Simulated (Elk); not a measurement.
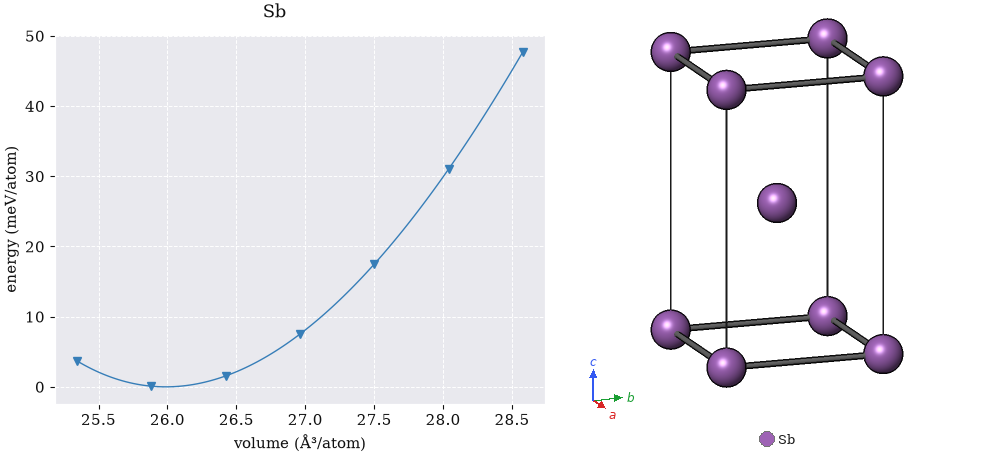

The plot gives the computed energy against volume for Sb, space group I4/mmm (No. 139). The conventional cell is drawn beside the plot.

Cell as given: a = 3.511 Å, b = 3.511 Å, c = 3.511 Å, α = 126.63°, β = 126.63°, γ = 78.85°; 1 atom.

Calculation (Elk 11.2.3 (patched build)): all-electron LAPW DFT, no spin polarisation; energies at scaled volumes of the given cell, shape and fractions fixed, counted from the fit's minimum, third-order Birch-Murnaghan fit. Level: LDA.

k mesh 12×12×12; occupations Fermi–Dirac; smearing width 0.05 eV; potentials APW+lo converged; program settings rgkmax 10.

Give the fitted equation-of-state parameters.

A third-order Birch–Murnaghan fit gives V0 = 25.99 Å³/atom, B0 = 70.8 GPa and B′ = 4.6.

Caveats: shape and atomic fractions are frozen while scaling, which makes layered, chain and framework solids too stiff.

Time and hardware: the LDA equation of state behind this took 6.9 min of wall time on 2 threads of Arm Neoverse V1. Command: `OMP_NUM_THREADS=2 elk`. The host was shared with other jobs, which can slow a run.
